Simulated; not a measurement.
**The cluster Cd2SCl2: reading failed and doubtful runs**

Aim: try 3 inputs for the cluster Cd2SCl2 as typed, read how each ends, and find what has to change.

Method: the settings change from run to run; program: unnamed code, Gaussian basis.

5 further runs of the same task are left out: 5 set aside as unsound or not needed.

## (1) The relaxed structure

The geometry comes from an earlier relaxation with r2SCAN-D4/def2-SVP; it is a stationary point. Cd takes a core potential in def2 sets; no spin-orbit term is included.

5 atoms, charge 0, spin multiplicity 1.

Atoms are counted from 1 here; the program's logs count them from 0.

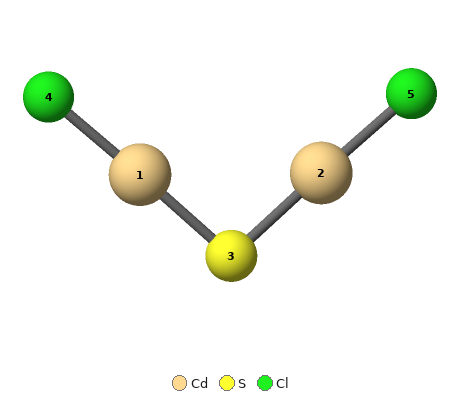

The geometry (cadmium orange, sulfur yellow, chlorine green); atoms are numbered from 1 in the order of the file.

## (2) Attempt 1

Contents of in.yaml:

```yaml
crystal:
  periodic: [false, false, false]
  atoms:
    - {symbol: Cd, position_ang: [0.679306, 0.770142, 1.424243]}
    - {symbol: Cd, position_ang: [-0.871517, -0.241148, -1.505047]}
    - {symbol: S, position_ang: [-0.631405, 1.712360, -0.256850]}
    - {symbol: Cl, position_ang: [1.963324, -0.108611, 3.102153]}
    - {symbol: Cl, position_ang: [-1.139708, -2.132733, -2.764499]}
basis:
  gaussian: {orbitals: def2-mTZVPP, fitting: {mean_field: cc-pVTZ-jkfit}}
hamiltonian: {xc: {name: PBE}, dispersion: d3bjatm}
output: {forces: true}
```

Command:

```sh
$ dft run in.yaml --threads 4 --pin off --events-out ev --progress --plain --max-ram 3916MiB
```

What it wrote:

```text
Functional definition: PBE
  name "PBE"
  cite "Perdew, Burke & Ernzerhof, Phys. Rev. Lett. 77, 3865 (1996) doi:10.1103/PhysRevLett.77.3865"
  parent pbe
  parameter kappa = 0.804
  parameter beta = 0.06672455060314922
  exchange = pbe_x(kappa = kappa, mu = beta*pi^2/3)
  correlation = pbe_c(beta = beta)
Error: <dir> the basis set cc-pVTZ-JKFIT has no functions for Cd
```

Wall time 0.1 s (4 threads of Arm Neoverse V1, shared host).

**Diagnosis.** The program refused the input. The fitting set named has no entry for an element of this molecule. Cure: leave the fitting key out, or name a set that covers all elements and suits the basis.

## (3) Attempt 2

Contents of in.yaml:

```yaml
crystal:
  periodic: [false, false, false]
  atoms:
    - {symbol: Cd, position_ang: [0.679306, 0.770142, 1.424243]}
    - {symbol: Cd, position_ang: [-0.871517, -0.241148, -1.505047]}
    - {symbol: S, position_ang: [-0.631405, 1.712360, -0.256850]}
    - {symbol: Cl, position_ang: [1.963324, -0.108611, 3.102153]}
    - {symbol: Cl, position_ang: [-1.139708, -2.132733, -2.764499]}
basis:
  gaussian: {orbitals: def2-mTZVP, nuclear_model: gaussian}
magnetization: {spin_polarized: true, initial_magnetization: 2}
hamiltonian: {xc: {name: M06-2X}, pseudopotentials: {relativity: none}}
scf: {omitted_lower_state_checks: [starts]}
output: {forces: true}
```

The command is unchanged.

What it wrote:

```text
Error: YAML parse error: error: line 12 column 19: hamiltonian.xc: no functional is named "M06-2X"; the names, which are not case-sensitive, are SVWN5, SPW92, PBE, PBE0, PBEsol, revPBE, revPBE0, RPBE, rPW86-PBE, HSE06, wPBEh, LC-wPBE, HISS, HF, BLYP, B3LYP, B3LYP5, BHLYP, CAM-B3LYP, r2SCAN, r2SCANh, r2SCAN0, r2SCAN50, B97, wB97, wB97X, wB97X-V, B97M-V, wB97M-V, B2PLYP, B2GP-PLYP, PBE0-DH, PBE-QIDH
  --> <input>:12:19
   |
10 |   gaussian: {orbitals: def2-mTZVP, nuclear_model: gaussian}
11 | magnetization: {spin_polarized: true, initial_magnetization: 2}
12 | hamiltonian: {xc: {name: M06-2X}, pseudopotentials: {relativity: none}}
   |                   ^ hamiltonian.xc: no functional is named "M06-2X"; the names, which are not case-sensitive, are SVWN5, SPW92, PBE, PBE0, PBEsol, revPBE, revPBE0, RPBE, rPW86-PBE, HSE06, wPBEh, LC-wPBE, HISS, HF, BLYP, B3LYP, B3LYP5, BHLYP, CAM-B3LYP, r2SCAN, r2SCANh, r2SCAN0, r2SCAN50, B97, wB97, wB97X, wB97X-V, B97M-V, wB97M-V, B2PLYP, B2GP-PLYP, PBE0-DH, PBE-QIDH
13 | scf: {omitted_lower_state_checks: [starts]}
14 | output: {forces: true}
   |
```

Wall time 0.05 s (4 threads of Arm Neoverse V1, shared host).

Diagnosis: The program refused the input. The method's name isn't one that the program takes here. It also asks for charge 0 and multiplicity 3, another species or state than the molecule above. Fix: name a functional that the program knows, and set charge and spin to those of the species named.

## (4) Attempt 3

Contents of in.yaml:

```yaml
crystal:
  periodic: [false, false, false]
  atoms:
    - {symbol: Cd, position_ang: [0.679306, 0.770142, 1.424243]}
    - {symbol: Cd, position_ang: [-0.871517, -0.241148, -1.505047]}
    - {symbol: S, position_ang: [-0.631405, 1.712360, -0.256850]}
    - {symbol: Cl, position_ang: [1.963324, -0.108611, 3.102153]}
    - {symbol: Cl, position_ang: [-1.139708, -2.132733, -2.764499]}
basis:
  gaussian: {orbitals: def2-TZVP}
magnetization: {spin_polarized: true, initial_magnetization: 1}
hamiltonian: {xc: {name: r2SCAN0}, dispersion: d3bjatm}
scf: {omitted_lower_state_checks: [starts]}
```

Launched as before.

What it wrote:

```text
Error: a molecule whose nuclei and cores have a total charge of 90 cannot have a net charge of 0 together with 1 unpaired electrons
```

It took 0.05 s on 4 threads of Arm Neoverse V1, shared host.

What is wrong: Refused before any calculation. The number of unpaired electrons doesn't fit the electron count. To mend it, make charge and initial_magnetization agree: an even electron count takes an even number of unpaired electrons.

## (5) Summary

```csv
attempt,level,ended,cause,time
1,PBE/def2-mTZVPP,refused,the fitting set named has no entry for an element of this molecule,0.1 s
2,M06-2X/def2-mTZVP,refused,the method's name isn't one that the program takes here,0.05 s
3,r2SCAN0/def2-TZVP,refused,the number of unpaired electrons doesn't fit the electron count,0.05 s
```

3 refused. A refusal costs next to no computing time.
